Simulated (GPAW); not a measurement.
# Near-edge structure at the K K edge of K2S (Cmcm), part 5 of 5

What does one-electron theory with a core hole give for the K K edge of K2S (Cmcm)?

GPAW 26.7.0; X-ray absorption from dipole matrix elements to empty bands, plane-wave PAW RPBE.

So far. Step 9 (Excitation energy, K atom 1): The total-energy difference is 3605.43 eV. Step 11 (Spectrum with FCH, K atom 1): The scaled spectrum changes by 32 % r.m.s. A shift of +0.8 eV leaves 10 %. The highest intensity below 24 eV goes from 2.8 eV (2.63) to 3.7 eV (2.97).

### Step 13. Spectrum with FCH, K atom 1 (continued)

| E (eV) | first run | this run |
| --- | --- | --- |
| -2.0 | 0.00 | 0.00 |
| -1.0 | 0.00 | 0.00 |
| 0.0 | 0.01 | 0.01 |
| 1.0 | 0.12 | 0.12 |
| 2.0 | 1.45 | 1.42 |
| 3.0 | 2.58 | 2.58 |
| 4.0 | 1.81 | 1.84 |
| 5.0 | 0.89 | 0.90 |
| 6.0 | 0.49 | 0.50 |
| 7.0 | 0.38 | 0.39 |
| 8.0 | 0.53 | 0.52 |
| 9.0 | 0.81 | 0.79 |
| 10.0 | 0.92 | 0.92 |
| 11.0 | 0.80 | 0.81 |
| 12.0 | 0.88 | 0.88 |
| 13.0 | 1.09 | 1.09 |
| 14.0 | 1.14 | 1.14 |
| 15.0 | 1.23 | 1.22 |
| 16.0 | 1.30 | 1.30 |
| 17.0 | 1.21 | 1.21 |
| 18.0 | 1.05 | 1.06 |
| 19.0 | 0.90 | 0.91 |
| 20.0 | 0.78 | 0.78 |
| 21.0 | 0.72 | 0.72 |
| 22.0 | 0.76 | 0.75 |
| 23.0 | 0.85 | 0.84 |
| 24.0 | 0.92 | 0.92 |
| 25.0 | 0.92 | 0.92 |
| 26.0 | 0.88 | 0.88 |
| 27.0 | 0.83 | 0.84 |
| 28.0 | 0.82 | 0.82 |
| 29.0 | 0.88 | 0.88 |

The scaled spectrum changes by 1 % r.m.s. The highest intensity below 24 eV goes from 2.8 eV (2.63) to 2.9 eV (2.61).

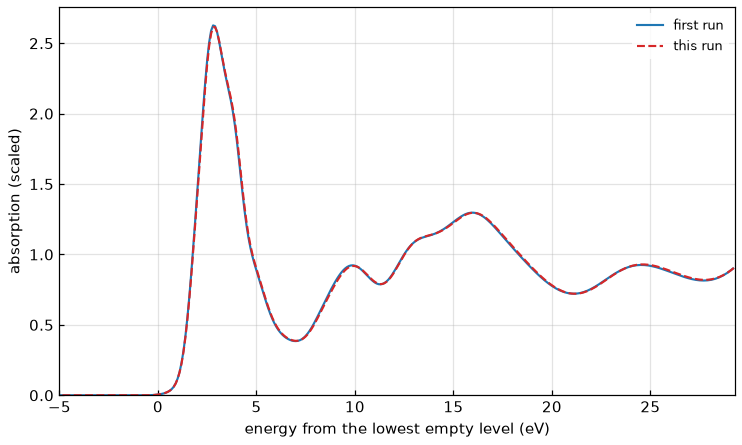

The effect of the change (cutoff (eV) to 300).

The photon energy of the zero moves by +0.08 eV.

### Step 14. What the core hole does

Both curves are counted from their own zero, so only the shift of weight within the empty states shows.

| E (eV) | no hole | FCH |
| --- | --- | --- |
| -2.0 | 0.00 | 0.00 |
| -1.0 | 0.00 | 0.00 |
| 0.0 | 0.01 | 0.01 |
| 1.0 | 0.21 | 0.12 |
| 2.0 | 0.89 | 1.45 |
| 3.0 | 1.70 | 2.58 |
| 4.0 | 1.90 | 1.81 |
| 5.0 | 1.24 | 0.89 |
| 6.0 | 0.64 | 0.49 |
| 7.0 | 0.46 | 0.38 |
| 8.0 | 0.66 | 0.53 |
| 9.0 | 0.87 | 0.81 |
| 10.0 | 0.83 | 0.92 |
| 11.0 | 0.75 | 0.80 |
| 12.0 | 0.90 | 0.88 |
| 13.0 | 1.02 | 1.09 |
| 14.0 | 1.08 | 1.14 |
| 15.0 | 1.26 | 1.23 |
| 16.0 | 1.38 | 1.30 |
| 17.0 | 1.36 | 1.21 |
| 18.0 | 1.25 | 1.05 |
| 19.0 | 1.08 | 0.90 |
| 20.0 | 0.92 | 0.78 |
| 21.0 | 0.84 | 0.72 |
| 22.0 | 0.86 | 0.76 |
| 23.0 | 0.93 | 0.85 |
| 24.0 | 0.97 | 0.92 |
| 25.0 | 0.96 | 0.92 |
| 26.0 | 0.90 | 0.88 |
| 27.0 | 0.83 | 0.83 |
| 28.0 | 0.80 | 0.82 |

With each curve scaled to its own mean, the area from −2 to 6 eV with the hole is 7.1 against 6.3, and the centre of weight from −1 to 20 eV moves by -0.6 eV (first and strongest maxima below 20 eV: 3.6 eV (2.17), 9.3 eV (0.88) and 16.3 eV (1.39) without the hole, 2.8 eV (2.63), 9.9 eV (0.92) and 16.0 eV (1.30) with it); the shape changes all the same, by 24 % r.m.s.

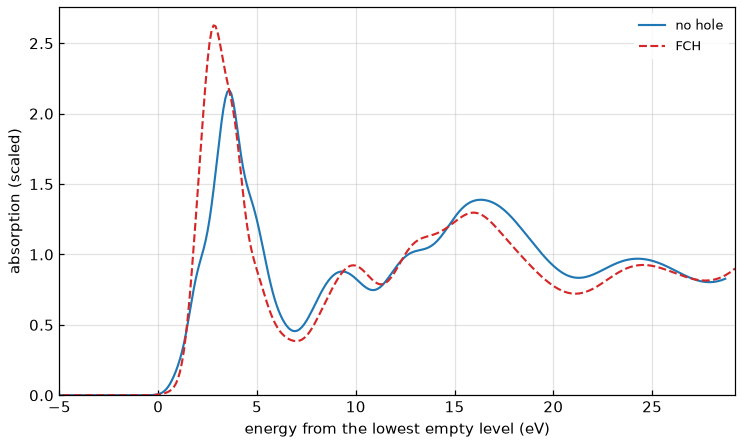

The K K edge with and without the core hole, each from its own zero; the highest intensity below 24 eV lies at 2.8 eV with the hole.

### Step 15. The sites side by side

| atom | surroundings | onset shift (eV) | energy of the highest intensity below 24 eV |
| --- | --- | --- | --- |
| 1 | 6 K at 3.26 to 3.32 Å, 6 S at 3.33 to 3.41 Å and 2 K at 3.42 Å (14-fold, site symmetry 2/m) | +0.00 | 2.8 |
| 3 | 1 S at 2.77 Å, 2 S at 3.02 Å and 2 S at 3.26 Å (distorted trigonal bipyramidal, site symmetry m2m) | -0.57 | 2.3 |

On one energy scale, from the first site's zero:

| E (eV) | atom 1 | atom 3 |
| --- | --- | --- |
| -2.0 | 0.00 | 0.00 |
| -1.0 | 0.00 | 0.02 |
| 0.0 | 0.01 | 0.73 |
| 1.0 | 0.12 | 0.78 |
| 2.0 | 1.45 | 1.42 |
| 3.0 | 2.58 | 1.08 |
| 4.0 | 1.81 | 1.05 |
| 5.0 | 0.89 | 0.86 |
| 6.0 | 0.49 | 0.55 |
| 7.0 | 0.38 | 0.90 |
| 8.0 | 0.53 | 1.05 |
| 9.0 | 0.81 | 1.18 |
| 10.0 | 0.92 | 0.99 |
| 11.0 | 0.80 | 1.01 |
| 12.0 | 0.88 | 1.05 |
| 13.0 | 1.09 | 1.18 |
| 14.0 | 1.14 | 1.25 |
| 15.0 | 1.23 | 1.14 |
| 16.0 | 1.30 | 1.02 |
| 17.0 | 1.21 | 0.94 |
| 18.0 | 1.05 | 0.92 |
| 19.0 | 0.90 | 0.96 |
| 20.0 | 0.78 | 1.02 |
| 21.0 | 0.72 | 1.04 |
| 22.0 | 0.76 | 1.02 |
| 23.0 | 0.85 | 0.96 |
| 24.0 | 0.92 | 0.90 |
| 25.0 | 0.92 | 0.88 |
| 26.0 | 0.88 | 0.90 |
| 27.0 | 0.83 | 0.92 |

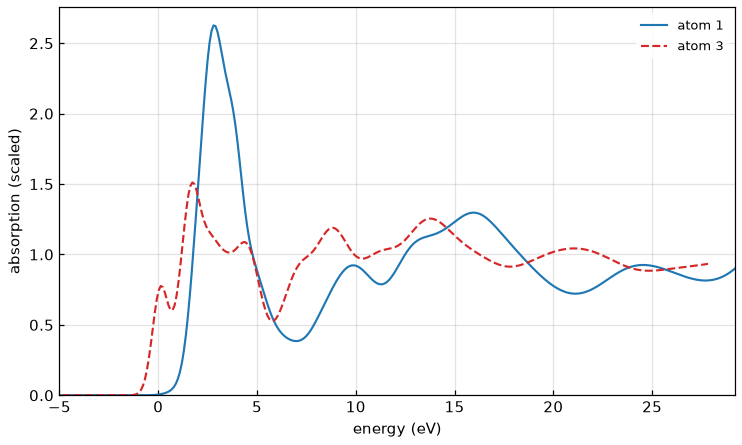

The sites' spectra.

### Step 16. Results

- absorber and edge: K K, atom 1 of the ground-state input (counted from 1)
- surroundings: 6 K at 3.26 to 3.32 Å, 6 S at 3.33 to 3.41 Å and 2 K at 3.42 Å (14-fold, site symmetry 2/m)
- highest intensity below 24 eV: 2.8 eV above the zero, height 2.63
- photon energy of the zero, with the added terms: 3605.3 eV (raw 3625.1 eV; uncertain by a few eV)

The K K edge of atom 1, with 6 K at 3.26 to 3.32 Å, 6 S at 3.33 to 3.41 Å and 2 K at 3.42 Å (14-fold, site symmetry 2/m), has its highest intensity of the first 24 eV at 2.8 eV above the zero, near 3608 eV in photon energy (uncertain by a few eV), 2.6 times the mean level of the first 20 eV (Gaussian full width 0.9 eV up to 4 eV, rising linearly to 3.5 eV at 25 eV). The K K spectra of the 2 sites differ in shape by up to 35 % r.m.s. after the best shift, and their zeros spread over 0.57 eV. With each curve scaled to its own mean, the area from −2 to 6 eV with the hole is 7.1 against 6.3, and the centre of weight from −1 to 20 eV moves by -0.6 eV (first and strongest maxima below 20 eV: 3.6 eV (2.17), 9.3 eV (0.88) and 16.3 eV (1.39) without the hole, 2.8 eV (2.63), 9.9 eV (0.92) and 16.0 eV (1.30) with it); the shape changes all the same, by 24 % r.m.s. The neutral-cell energy lies +0.5 eV from the charged-cell zero, a gap made of the charged-cell error and of where the added electron settles. The neutral-cell energy with a spin-polarised hole lies +0.2 eV from the charged-cell zero, a gap made of the charged-cell error and of where the added electron settles. At the K K edge of atom 1 polarisation matters most near 2.0 eV, where the curves differ by 2.9 on this scale. The mesh is coarse (0.30 Å⁻¹ between points), so small maxima may be mesh ripples. The structure is a published determination, not relaxed.

Wall times in the study that this comes from, which may hold more runs than are used here (GPAW, core-level spectrum, RPBE, K2S), all on 4 MPI ranks of Arm Neoverse V2, shared host:

| atoms | k-mesh | cutoff | spectrum's k-mesh | empty bands | core hole | runs | wall time |
| --- | --- | --- | --- | --- | --- | --- | --- |
| 6 | 6×6×4 | 430 eV | 5×5×4 | 90 | – | 1 | 70 s |
| 18 | 3×3×3 | 430 eV | 3×3×3 | 262 | FCH | 2 | 10 to 11 min each |
| 18 | 3×3×3 | 300 eV | 3×3×3 | 262 | FCH | 1 | 6.8 min |

[Hosts, paths, dates, database ids (printed as entryN), source tags and the programs' standing remarks are cut or masked in the printed files.]

[Lists of maxima count a maximum above −3 eV only where it reaches 4 % of the highest in the window and stands out from its surroundings by 2 % of it (1.5 % where it reaches 55 %); shoulders and weaker maxima are passed over, and of the rest the first, up to two pre-edge ones and the few strongest are named.]
